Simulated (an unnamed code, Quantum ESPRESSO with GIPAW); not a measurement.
# How the field shapes the ⁴³Ca line of LiCaAlF₆

LiCaAlF₆, trigonal, space group P3̄1c (No. 163). The magnetic shielding tensors come from a GIPAW calculation (PBEsol, Quantum ESPRESSO), after the atoms had been relaxed in the given cell. The field gradients at the nuclei come from a PBEsol calculation by the unnamed code on the same atoms. A straight line, fitted to 5 measured shifts of other solids with a scatter of 6.0 ppm, turns shielding into shift; the zero is Ca²⁺ in water. ⁴³Ca has spin 7/2. Drawn is its central transition under fast spinning, to second order in the quadrupolar coupling, with 0.25 ppm of broadening; dotted lines mark the isotropic shift.

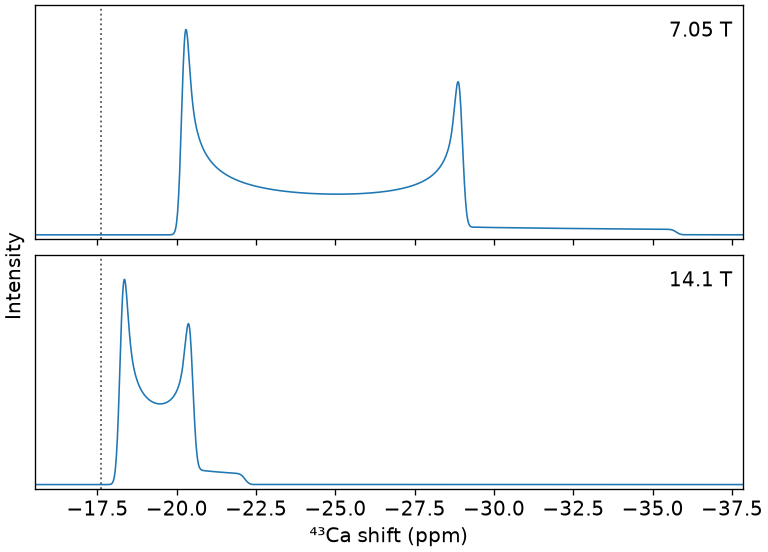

```
site       neighbours  atoms in the computed cell  shift (ppm)  C_Q (MHz)     η
  Ca  six F at 2.27 Å                           2        −17.6       1.08  0.00
```

The steps and horns of the line aren't separate sites; they belong to crystallites turned differently against the field. The second-order effect pulls the line to the right of its isotropic position, the centre of gravity of Ca by 7.3 ppm at 7.05 T and by 1.8 ppm at 14.1 T. In ppm it falls with the square of the field, so the width shrinks by the same factor, 4.0.

Measured cost of this study's runs, whether or not they are used above (PBEsol, LiCaAlF6, 18 atoms), on shared hosts:

| program | run | k-mesh | cutoff | hardware | wall time |
| --- | --- | --- | --- | --- | --- |
| unnamed code | SCF and fields at the nuclei | 4×4×2 | 420 eV | 4 threads of Arm Neoverse V1 | 4.2 s |

Each time is that of one step. Some steps read the files of earlier runs, which need not all be listed here.

[This study's Quantum ESPRESSO runs used a patched development version (8.0dev).]
